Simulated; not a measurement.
# LiIn: simulated valence spectra at two photon energies

LiIn in the cubic space group Fd3̄m; a = 6.786 Å. An r²SCAN calculation by the program (a plane-wave cutoff of 500 eV and 10 × 10 × 10 k-points); the density of states was taken on 12 × 12 × 12 k-points. Each shell's density of states is weighted with its atomic cross section and its angular factor (unpolarised light, analyser at 60°) and broadened (Gaussian of 0.35 eV, Lorentzian of 0.05 eV growing by 0.08 eV per eV of depth).

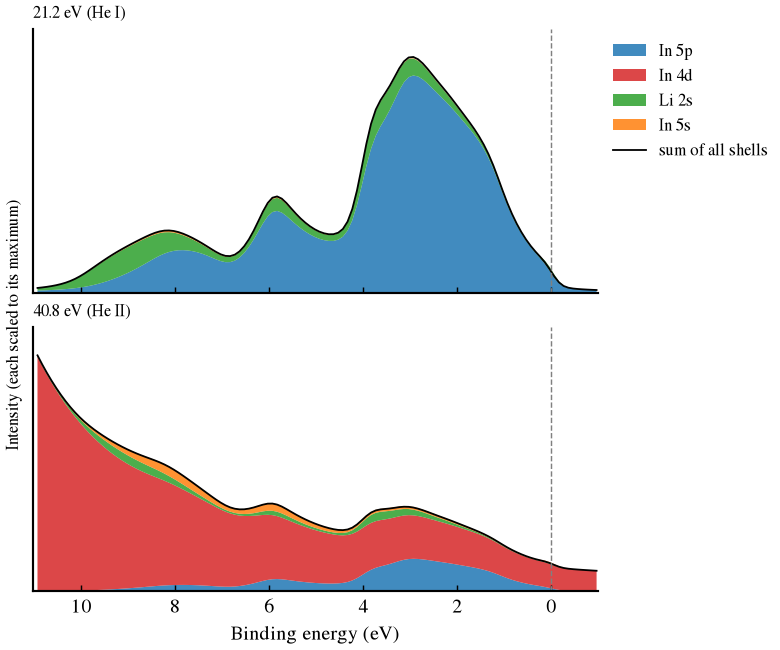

At 21.2 eV the plotted intensity is mainly In 5p (86 %) with Li 2s (13 %). At 40.8 eV the plotted intensity is mostly In 4d (81 %) with In 5p (12 %). The share of In 4d grows the most on going to the higher photon energy. Between 21.2 and 40.8 eV the cross section per electron falls by a factor of 7.3 for In 5p and of 3.4 for Li 2s. Another strong line lies outside the plot: In 4d at 15.8 eV (with 40.8 eV photons). Measured levels of such inner shells lie deeper. Spin–orbit coupling, left out here, splits the In 4d line. With the lifetime broadening chosen here, its tail reaches into the plot and counts in the shares.

Measured spectra hold satellites and a background too, and their peaks are shifted by self-energy effects. The run has no spin–orbit coupling, which matters for In.

The run (SCF, states at listed k-points, bands and DOS, r2SCAN, LiIn, 4 atoms, k-mesh 10×10×10, cutoff 500 eV, dense mesh 12×12×12) took 5.8 s on 4 threads of Intel Xeon Platinum 8488C (Sapphire Rapids), shared host.
